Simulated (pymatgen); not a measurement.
# X-ray and neutron powder patterns of SrSeO₃

SrSeO₃ (space group Pnma, No. 62); a = 12.520 Å, b = 5.476 Å and c = 4.470 Å (computed by DFT). Both patterns were computed from this one structure by kinematic theory, for Cu Kα radiation (1.5418 Å) and neutrons of 2.52 Å (nuclear scattering alone). The axis Q = 4π sin θ/λ doesn’t depend on the wavelength, so lines of the same planes stand at the same place.

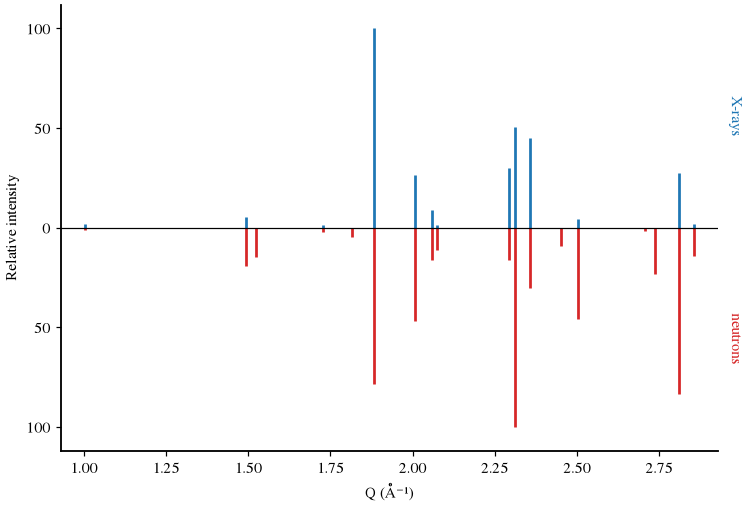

In the range that both cover, (111) (d = 3.338 Å) is the strongest line with X-rays and (410) (d = 2.717 Å) with neutrons. (002) goes from 27 % with X-rays to 84 % with neutrons. X-rays scatter from electrons, so Sr with 38 of them outweighs O with 8, and the atoms' scattering falls off towards high Q. Neutrons scatter from nuclei, without such a fall-off, and with scattering lengths that have nothing to do with the number of electrons: 7.0 fm for Sr, 8.0 fm for Se and 5.8 fm for O. The X-ray pattern was computed with the atoms at rest, the neutron pattern with B factors of 0.6 to 1.1 Å². Both patterns are scaled to their strongest line in the range shown; lines under about 1 % are missing. Whether SrSeO₃ takes this structure at room conditions isn't tested here.

Wall times of the underlying runs (pymatgen, SrSeO3), all on 1 thread of Intel Xeon Platinum 8488C (Sapphire Rapids), shared host:

| run | wall time |
| --- | --- |
| X-ray powder pattern | 2 s |
| neutron powder pattern | 1.9 s |
